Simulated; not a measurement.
## Lu_Al in Al2O3 (R-3c), charge 0

How does the lattice of Al2O3 (R-3c) respond to Lu_Al at charge 0, and which states lie at the filling edge? The model is a cell of 80 host atoms with 1 Al taken out and 1 Lu put in.

Main program and level: unnamed code; plane-wave PAW DFT, PBEsol; relaxation and single points of a defect supercell.

**1. The structure**

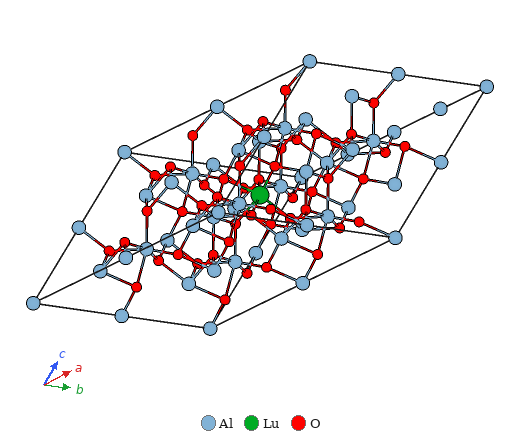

Start, viewed from a free direction; aluminium light blue, lutetium green, oxygen red. Bonds to atoms that aren't drawn are left out. Some periodic images of atoms are drawn too.

The cell holds 80 atoms: 31 Al, 1 Lu and 48 O. Its edges and angles: a = 10.278 Å, b = 10.278 Å, c = 10.278 Å, α = 55.3°, β = 55.3°, γ = 55.3°. It derives from Al2O3 (space group R-3c). Nearest the centre at fractional (0.426, 0.426, 0.426): Lu2 at 0.00 Å, O49 at 1.86 Å, O20 at 1.86 Å, O26 at 1.86 Å, O47 at 1.97 Å, O25 at 1.97 Å, O18 at 1.97 Å, Al1 at 2.66 Å.

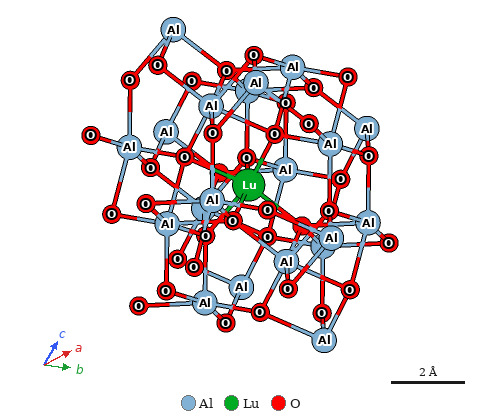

The atoms within 5 Å of the centre.

As a file:

```xyz
80
Lattice="4.7733 2.7559 8.6752 -4.7733 2.7559 8.6752 0.0000 -5.5117 8.6752" Properties=species:S:1:pos:R:3 pbc="T T T"
Al    0.0000    0.0000    8.4317
Lu    0.0000    0.0000   11.0876
Al    0.0000    0.0000    1.9253
Al    0.0000    0.0000    4.5811
O     0.9268   -1.3779    5.4220
O     1.6567    0.1137    7.5908
O    -1.6567   -0.1137    5.4220
O     0.7299    1.4916    5.4220
O    -0.7299   -1.4916    7.5908
O    -0.9268    1.3779    7.5908
Al    0.0000   -2.7559   12.7694
Al    0.0000   -2.7559   15.4252
Al    0.0000   -2.7559    6.2629
Al    0.0000   -2.7559    8.9188
O     0.9268   -4.1338    9.7597
O     1.6567   -2.6422   11.9285
O    -1.6567   -2.8696    9.7597
O     0.7299   -1.2642    9.7597
O    -0.7299   -4.2475   11.9285
O    -0.9268   -1.3779   11.9285
Al   -2.3867    1.3779   12.7694
Al   -2.3867    1.3779   15.4252
Al   -2.3867    1.3779    6.2629
Al   -2.3867    1.3779    8.9188
O    -1.4598    0.0000    9.7597
O    -0.7299    1.4916   11.9285
O    -4.0434    1.2642    9.7597
O    -1.6567    2.8696    9.7597
O    -3.1166   -0.1137   11.9285
O    -3.3135    2.7559   11.9285
Al   -2.3867   -1.3779   17.1070
Al   -2.3867   -1.3779   19.7628
Al   -2.3867   -1.3779   10.6005
Al   -2.3867   -1.3779   13.2564
O    -1.4598   -2.7559   14.0973
O    -0.7299   -1.2642   16.2661
O    -4.0434   -1.4916   14.0973
O    -1.6567    0.1137   14.0973
O    -3.1166   -2.8696   16.2661
O    -3.3135    0.0000   16.2661
Al    2.3867    1.3779   12.7694
Al    2.3867    1.3779   15.4252
Al    2.3867    1.3779    6.2629
Al    2.3867    1.3779    8.9188
O     3.3135    0.0000    9.7597
O     4.0434    1.4916   11.9285
O     0.7299    1.2642    9.7597
O     3.1166    2.8696    9.7597
O     1.6567   -0.1137   11.9285
O     1.4598    2.7559   11.9285
Al    2.3867   -1.3779   17.1070
Al    2.3867   -1.3779   19.7628
Al    2.3867   -1.3779   10.6005
Al    2.3867   -1.3779   13.2564
O     3.3135   -2.7559   14.0973
O     4.0434   -1.2642   16.2661
O     0.7299   -1.4916   14.0973
O     3.1166    0.1137   14.0973
O     1.6567   -2.8696   16.2661
O     1.4598    0.0000   16.2661
Al    0.0000    2.7559   17.1070
Al    0.0000    2.7559   19.7628
Al    0.0000    2.7559   10.6005
Al    0.0000    2.7559   13.2564
O     0.9268    1.3779   14.0973
O     1.6567    2.8696   16.2661
O    -1.6567    2.6422   14.0973
O     0.7299    4.2475   14.0973
O    -0.7299    1.2642   16.2661
O    -0.9268    4.1338   16.2661
Al    0.0000    0.0000   21.4446
Al    0.0000    0.0000   24.1004
Al    0.0000    0.0000   14.9382
Al    0.0000    0.0000   17.5940
O     0.9268   -1.3779   18.4349
O     1.6567    0.1137   20.6037
O    -1.6567   -0.1137   18.4349
O     0.7299    1.4916   18.4349
O    -0.7299   -1.4916   20.6037
O    -0.9268    1.3779   20.6037
```

Known beforehand: the electronic dielectric constant, (3.29, 3.29, 3.26), and the static one, (9.66, 9.66, 11.75), from a response run on this crystal (DFPT, PBEsol) at that run's own cell.

The cell's shortest repeat is 9.5 Å.

**2. Relaxation, PBEsol**

Random displacements of about 0.05 Å break the site symmetry at the start, so that the relaxation can reach a distorted minimum if there is one. Forces are taken at one point at (¼, ¼, ¼).

q0.relax/input.yaml

```yaml
crystal:
  lattice:
    - [2.38665266, 1.37793456, 4.33762254]
    - [-2.38665266, 1.37793456, 4.33762254]
    - [0.0, -2.75586912, 4.33762254]
  atoms:
    - { symbol: Al, position: [0.6479532, 0.6479532, 0.6479532] }
    - { symbol: Al, position: [0.8520468, 0.8520468, 0.8520468] }
    - { symbol: Al, position: [0.1479532, 0.1479532, 0.1479532] }
    - { symbol: Al, position: [0.3520468, 0.3520468, 0.3520468] }
    - { symbol: O, position: [0.44416831, 0.05583169, 0.75] }
    - { symbol: O, position: [0.94416831, 0.25, 0.55583169] }
    - { symbol: O, position: [0.05583169, 0.75, 0.44416831] }
    - { symbol: O, position: [0.75, 0.44416831, 0.05583169] }
    - { symbol: O, position: [0.25, 0.55583169, 0.94416831] }
    - { symbol: O, position: [0.55583169, 0.94416831, 0.25] }
  supercell: [2, 2, 2]
  defects: [{ substitution: { at: 1, symbol: Lu } }]
basis:
  ecutwfc: 420
  xc_grid: 2
hamiltonian:
  xc: pbesol
  pseudopotentials: { kind: paw, paw: { folder: soft_1 }, xc_functional: pbe }
kpoints:
  mp_grid: { grid: [1, 1, 1], shift: [0.25, 0.25, 0.25] }
scf:
  occupations: { method: fixed }
  max_iter: 60
output:
  forces: true
  charged_corrections: { epsilon: [3.29, 3.29, 3.26], static_epsilon: [9.66, 9.66, 11.75] }
relax:
  f_tol: 0.02
  max_steps: 80
  random_displacement: { amplitude: 0.05, seed: 567 }
checkpoint:
  write: "../q0.relax.run"
  compress: false
  write_wavefunctions: true
  write_every: 100000
```

Run with:

```bash
$ dft run input.yaml --threads 4 --pin off --max-ram 7536MiB --backend cpu --events-out ev --progress --plain --runs-dir out
```

Numbers of over 12 decimals in the logs are rounded to 6 here.

Log:

```text
[... repeated set-up lines and file paths are left out, and long positions are rounded to six places ...]
Engine: dft, aarch64-unknown-linux-gnu
Pseudopotentials: kind: paw
Pseudopotential: Al, paw, valence charge 3, recommended cutoff 420 eV (normal), soft_1/Al.paw
Pseudopotential: Lu, paw, valence charge 25, recommended cutoff 420 eV (normal), soft_1/Lu.paw
Pseudopotential: O, paw, valence charge 6, recommended cutoff 420 eV (normal), soft_1/O.paw
Functional definition: PBEsol
  exchange = pbesol_x
  correlation = pbesol_c
Crystal: 80 atoms, lattice volume = 684.717 Å³
Basis set: ecut = 420 eV, 13355 PW (Γ), exchange–correlation on 144×144×144 points (8 copies of the dense FFT grid, shifted against one another)
Bands: 283, of which v1, the nominal top of the filled ones, is band 203 counted from 1 (202 counted from 0)
Symmetry: 1 space group operations
k-points: 1
Non-local potential: Al, projectors of the file, l = 0: 2, l = 1: 2, l = 2: 1
Non-local potential: Lu, projectors of the file, l = 0: 3, l = 1: 2, l = 2: 2, l = 3: 3
Non-local potential: O, projectors of the file, l = 0: 2, l = 1: 2, l = 2: 1
PAW form: soft (Blöchl's): semilocal exchange-correlation on the pseudo side does not see the compensation charge
PAW frozen core: Al, regenerated for the run's functional, and the local potential with it (the file was generated under x = pbe(κ = 0.804, μ = 0.219515), c = pbe(β = 0.066725))
PAW frozen core: Lu, regenerated for the run's functional, and the local potential with it (the file was generated under x = pbe(κ = 0.804, μ = 0.219515), c = pbe(β = 0.066725))
PAW frozen core: O, regenerated for the run's functional, and the local potential with it (the file was generated under x = pbe(κ = 0.804, μ = 0.219515), c = pbe(β = 0.066725))
PAW one-centre angular grid: Al, 110 points (default); XC on 64 Gauss nodes
PAW one-centre angular grid: Lu, 590 points (default); XC on 64 Gauss nodes
PAW one-centre angular grid: O, 110 points (default); XC on 64 Gauss nodes
Initial density: superposition of atomic densities (chi_scale 0.1, normalization cell, long waves kept (reshape's long-wave potential 0.63 eV rms))
Initial wavefunctions: pseudopotential atomic-orbital guess
Functional: x = pbesol(κ = 0.804, μ = 0.123457), c = pbesol(β = 0.046)
SCF iter   1: F=—  HF=-57969.180590 eV  |F-HF|=—  |Δ(HF+E_count)|=         —  Δρ=1.61e-1  dr2=5.01e2  ethr=3.10e-3  ⟨swp⟩=4.0  Hψ=1108  notcnv=0  defer=77
preconditioner: auto → Resta (q_TF=auto, 2.501 Å⁻¹)  ε∞=3.4  [insulator: Δε(μ)=0.084 eV  Ē_g=18.215 eV  n_scr=174 (ndim 8)  ℏωp=28.3 eV  f_vac=0.000  ε∞_Penn≈3.4]
SCF iter   2: F=—  HF=-57948.304941 eV  |F-HF|=—  |Δ(HF+E_count)|=    2.09e1  Δρ=5.75e-1  dr2=2.70e3  ethr=3.10e-3  ⟨swp⟩=10.0  Hψ=738  notcnv=0  defer=75  recentre
SCF iter   3: F=—  HF=-57952.495416 eV  |F-HF|=—  |Δ(HF+E_count)|=    4.19e0  Δρ=1.11e-1  dr2=1.16e2  ethr=3.10e-3  ⟨swp⟩=3.0  Hψ=706  notcnv=0  defer=77
SCF iter   4: F=—  HF=-57933.842002 eV  |F-HF|=—  |Δ(HF+E_count)|=    1.87e1  Δρ=8.01e-2  dr2=5.93e1  ethr=3.10e-3  ⟨swp⟩=3.0  Hψ=500  notcnv=0  defer=77
SCF iter   5: F=—  HF=-57919.613960 eV  |F-HF|=—  |Δ(HF+E_count)|=    1.42e1  Δρ=5.46e-2  dr2=2.14e1  ethr=3.10e-3  ⟨swp⟩=4.0  Hψ=504  notcnv=0  defer=77
SCF iter   6: F=—  HF=-57913.553405 eV  |F-HF|=—  |Δ(HF+E_count)|=    6.06e0  Δρ=2.96e-2  dr2=5.38e0  ethr=3.10e-3  ⟨swp⟩=4.0  Hψ=507  notcnv=0  defer=76
SCF iter   7: F=—  HF=-57912.251649 eV  |F-HF|=—  |Δ(HF+E_count)|=    1.30e0  Δρ=1.99e-2  dr2=2.26e0  ethr=1.33e-3  ⟨swp⟩=4.0  Hψ=504  notcnv=0  defer=78
SCF iter   8: F=—  HF=-57911.699329 eV  |F-HF|=—  |Δ(HF+E_count)|=   5.52e-1  Δρ=1.07e-2  dr2=6.86e-1  ethr=5.56e-4  ⟨swp⟩=4.0  Hψ=421  notcnv=0  defer=78
SCF iter   9: F=—  HF=-57911.548970 eV  |F-HF|=—  |Δ(HF+E_count)|=   1.50e-1  Δρ=7.16e-3  dr2=2.98e-1  ethr=1.69e-4  ⟨swp⟩=2.0  Hψ=499  notcnv=0  defer=78
SCF iter  10: F=—  HF=-57911.447053 eV  |F-HF|=—  |Δ(HF+E_count)|=   1.02e-1  Δρ=6.57e-4  dr2=3.72e-3  ethr=7.33e-5  ⟨swp⟩=5.0  Hψ=425  notcnv=0  defer=78
SCF iter  11: F=—  HF=-57911.446000 eV  |F-HF|=—  |Δ(HF+E_count)|=   1.05e-3  Δρ=2.97e-4  dr2=4.67e-4  ethr=9.16e-7  ⟨swp⟩=3.0  Hψ=500  notcnv=0  defer=78
SCF iter  12: F=—  HF=-57911.445931 eV  |F-HF|=—  |Δ(HF+E_count)|=   6.99e-5  Δρ=1.02e-4  dr2=5.93e-5  ethr=1.15e-7  ⟨swp⟩=2.0  Hψ=361  notcnv=0  defer=78
SCF iter  13: F=—  HF=-57911.445923 eV  |F-HF|=—  |Δ(HF+E_count)|=   7.19e-6  Δρ=4.56e-5  dr2=1.06e-5  ethr=1.46e-8  ⟨swp⟩=3.0  Hψ=412  notcnv=0  defer=78
SCF iter  14: F=-57911.445920 eV  HF=-57911.445920 eV  |F-HF|=3.29e-7  |Δ(HF+E_count)|=   3.48e-6  Δρ=1.10e-5  dr2=5.81e-7  ethr=2.46e-9  ⟨swp⟩=5.0  Hψ=822  notcnv=0
SCF 1 converged in 14 iterations: F = -57911.445920 eV  dr2 = 5.81e-7
  greatest PAW one-centre occupation: 1.003 electrons in one spin orbital (limit 2), on the Lu atom at site 1 (counted from 0), in its partial waves of l = 1
relax step   1: F+E_penalty+E_count = -57911.44591958 eV  Δ(F+E_penalty+E_count) = +0.000e0 eV  max|allowed force component| = 9.867e0 eV/Å  Δτ_max = 0.0000 Å  (14 SCF iters, dr2 threshold 1.00e-5 eV, accepted)
[... the SCF cycles and remarks between the steps are left out from here to the last step ...]
relax step   2: F+E_penalty+E_count = -57916.65221972 eV  Δ(F+E_penalty+E_count) = -5.206e0 eV  max|allowed force component| = 1.854e0 eV/Å  Δτ_max = 0.1907 Å  (7 SCF iters, dr2 threshold 1.00e-4 eV, accepted)
relax step   3: F+E_penalty+E_count = -57917.67215252 eV  Δ(F+E_penalty+E_count) = -1.020e0 eV  max|allowed force component| = 5.475e-1 eV/Å  Δτ_max = 0.2000 Å  (7 SCF iters, dr2 threshold 1.00e-4 eV, accepted)
relax step   4: F+E_penalty+E_count = -57917.78913834 eV  Δ(F+E_penalty+E_count) = -1.170e-1 eV  max|allowed force component| = 8.538e-2 eV/Å  Δτ_max = 0.0299 Å  (6 SCF iters, dr2 threshold 1.87e-5 eV, accepted)
relax step   5: F+E_penalty+E_count = -57917.79177020 eV  Δ(F+E_penalty+E_count) = -2.632e-3 eV  max|allowed force component| = 8.615e-3 eV/Å  Δτ_max = 0.0065 Å  (6 SCF iters, dr2 threshold 4.56e-7 eV, accepted)
iter 1 solved again at ethr=6.97e-11 eV; its pass at ethr=3.10e-3 eV (dr2=2.83e-7 eV) is discarded
SCF iter   1: F=—  HF=-57917.791766 eV  |F-HF|=—  |Δ(HF+E_count)|=         —  Δρ=6.75e-6  dr2=2.83e-7  ethr=6.97e-11  ⟨swp⟩=1.0  Hψ=642  notcnv=0  defer=75
SCF iter   2: F=—  HF=-57917.791770 eV  |F-HF|=—  |Δ(HF+E_count)|=   4.53e-6  Δρ=4.13e-6  dr2=1.06e-7  ethr=6.97e-11  ⟨swp⟩=2.0  Hψ=411  notcnv=0  defer=75
SCF iter   3: F=-57917.791770 eV  HF=-57917.791770 eV  |F-HF|=2.18e-8  |Δ(HF+E_count)|=   9.77e-9  Δρ=2.01e-6  dr2=2.10e-8  ethr=2.46e-11  ⟨swp⟩=4.0  Hψ=895  notcnv=0
SCF 6 converged in 3 iterations: F = -57917.791770 eV  dr2 = 2.10e-8
relax step   6: F+E_penalty+E_count = -57917.79177024 eV  Δ(F+E_penalty+E_count) = -4.502e-8 eV  max|allowed force component| = 8.696e-3 eV/Å  Δτ_max = 0.0000 Å  (3 SCF iters, accepted)
NSCF: frozen V_eff on 1 k-points
the band table was solved once a step of the walk had ended and its energy, with any forces and stress, was formed, with the checks that follow a solve (1411 applications of the Hamiltonian). They found nothing against the state; [...]
SCF converged after 3 iterations
Free energy (F): -57917.791770 eV
Harris-Foulkes:  -57917.791770 eV  (|F-HF|=2.18e-8)
Internal energy: -57917.791770 eV  (E = F + TS)
E sigma→0 (E₀):  -57917.791770 eV
Fermi energy:    8.222544 eV
--- Per-component energies (eV) ---
  E_band       = 541.090343
  E_kinetic    = 9510.386521
  E_local      = -24657.186700  (includes V_loc(G=0)·N_el)
  E_nonlocal   = 3508.933294
  E_hartree    = 9889.768864
  E_xc         = -4855.866226
  E_vxc        = -5646.228334  (∫ρ·V_xc dr)
  E_paw        = -29027.843204  (= ΣΔE_a)
  E_vpaw       = -1954.383655  (= ΣTr[D̂ρ^β])
  E_aug_tail   = 0.038064  (compensation charges beyond the density's cutoff)
  E_ewald      = -22289.501398
  E_core_change = 3.479015  (= ΣΔE_core)
  E_smearing   = -0.000000  (= −TS)
  E_closure    = 0.000000  (closes the sum)
  Σ components = -57917.791770   (vs F -57917.791770, Δ=0.00e0)
--- Forces (eV/Å), atoms counted from 1 ---
  atom   1  Al     0.00127650    -0.00038204     0.00603255
  atom   2  Lu    -0.00054252    -0.00129697     0.00534800
  [... 15 atoms left out ...]
  atom  18  O      0.00351323    -0.00424898    -0.00241066
  [... 1 atom left out ...]
  atom  20  O     -0.00007289    -0.00098336     0.00341131
  [... 4 atoms left out ...]
  atom  25  O     -0.00446030    -0.00101150    -0.00341800
  atom  26  O     -0.00239270     0.00417994     0.00328727
  [... 20 atoms left out ...]
  atom  47  O      0.00242862     0.00453376    -0.00341844
  [... 1 atom left out ...]
  atom  49  O      0.00221605     0.00007053     0.00429409
  [... 3 atoms left out ...]
  atom  53  Al    -0.00071688     0.00042888    -0.00327746
  [... 9 atoms left out ...]
  atom  63  Al     0.00060001    -0.00220329    -0.00180371
  [... 17 atoms left out ...]
  max |Σ_I F_I| component: 5.41e-5 eV/Å
--- Band table (eV) ---
  k-point 0: bands = ["-44.2225", "-15.6024", "-15.6021", "-15.4244", [... 275 left out ...] "20.7933", "20.8827", "20.9202", "21.0603"]
--- Relaxed structure (6 steps of the walk, 6 accepted, 0 SCFs on fresh bases) ---
  F+E_penalty+E_count = -57917.79177024 eV   max|allowed force component| = 8.696e-3 eV/Å
  atoms:
    - { symbol: Al, position: [0.324161, 0.325268, 0.324886] }
    - { symbol: Lu, position: [0.434164, 0.435257, 0.434888] }
    [... 15 atoms left out ...]
    - { symbol: O, position: [0.377872, 0.210143, 0.529244] }
    [... 1 atom left out ...]
    - { symbol: O, position: [0.250758, 0.473562, 0.654706] }
    [... 4 atoms left out ...]
    - { symbol: O, position: [0.209050, 0.529629, 0.378595] }
    - { symbol: O, position: [0.472479, 0.655053, 0.251496] }
    [... 20 atoms left out ...]
    - { symbol: O, position: [0.528528, 0.378970, 0.209774] }
    [... 1 atom left out ...]
    - { symbol: O, position: [0.653979, 0.251849, 0.473182] }
    [... 3 atoms left out ...]
    - { symbol: Al, position: [0.577962, 0.066099, 0.575111] }
    [... 9 atoms left out ...]
    - { symbol: Al, position: [0.574408, 0.579052, 0.065703] }
    [... 17 atoms left out ...]
```

Elapsed: 57 s, on 4 threads of Arm Neoverse V2, shared host; peak memory 1.5 GiB; 3.5 min of CPU time.

Step by step:

```csv
step,energy less that of the first step (eV),largest force component (eV/Å)
1,0.0000,9.8670
2,-5.2063,1.8544
3,-6.2262,0.5475
4,-6.3432,0.0854
5,-6.3459,0.0086
6,-6.3459,0.0087
```

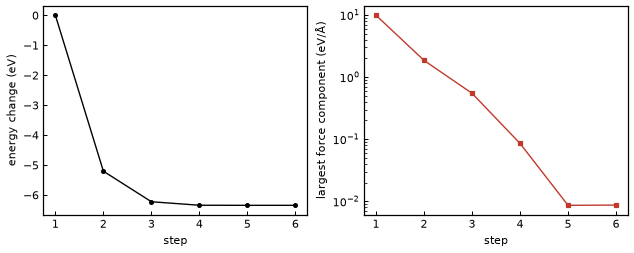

Energy and largest force along the relaxation.

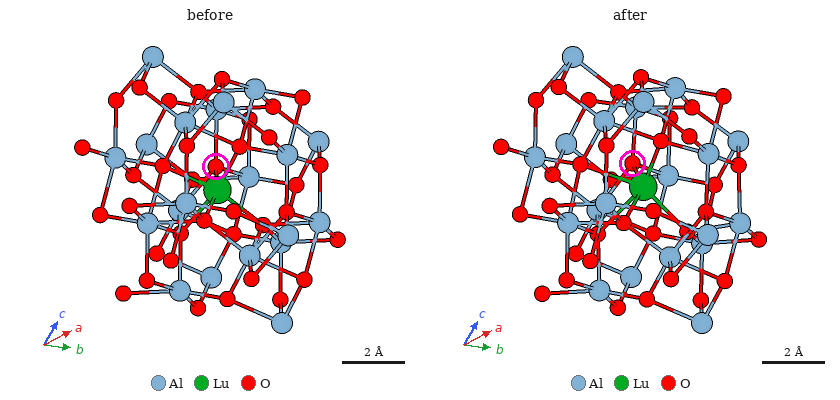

Before and after: the atoms that start within 5 Å of the centre. O20, which moves most, is ringed if it is among them.

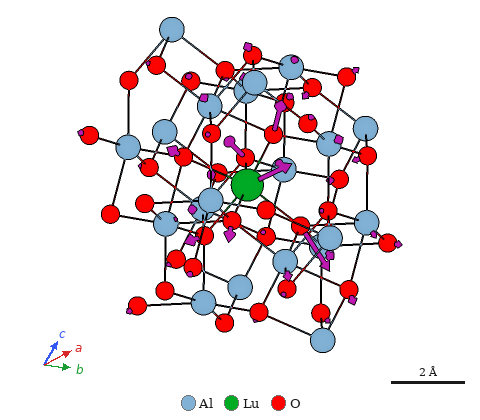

Displacements in the relaxation from the typed sites near the centre, exaggerated, the mean shift taken out; the longest in the cell stands for 0.27 Å.

The atoms that moved most (Å, from the sites as typed, ahead of the random displacement, the mean shift of all atoms taken out):

```csv
atom,dx,dy,dz,length
O20,-0.131,-0.234,0.035,0.270
O49,0.268,0.003,0.035,0.270
O26,-0.136,0.230,0.035,0.270
Lu2,0.000,0.000,0.228,0.228
O18,0.076,-0.031,-0.067,0.106
O25,-0.065,-0.050,-0.067,0.106
O47,-0.011,0.081,-0.067,0.106
Al11,0.003,-0.065,0.030,0.072
```

The largest force component ends at 0.0087 eV/Å, within the tolerance of 0.02 eV/Å. The energy fell by 6.35 eV, counted from the randomly displaced start.

Neighbours of Lu2 at the end:

```csv
atom,distance (Å)
O26,2.034
O49,2.034
O20,2.034
O47,2.227
O25,2.227
O18,2.227
Al1,2.863
Al53,2.913
Al33,2.913
Al63,2.913
```

(Part 1 of 2 ends here.)

[Logs are printed without paths, hosts, clocks, repeated set-up lines and the standing remarks that a program may print on its own settings, such as how far it seeks lower states.]

[Hosts, paths, dates, database ids (printed as entryN), source tags and the programs' standing remarks are cut or masked in the printed files.]

[A defect's name tells the site on which it was built; relaxed atoms can leave that site.]

[For some hosts the program warned that the k-mesh of the response run may be too coarse for force constants and the static dielectric constant; such warnings are not shown here.]
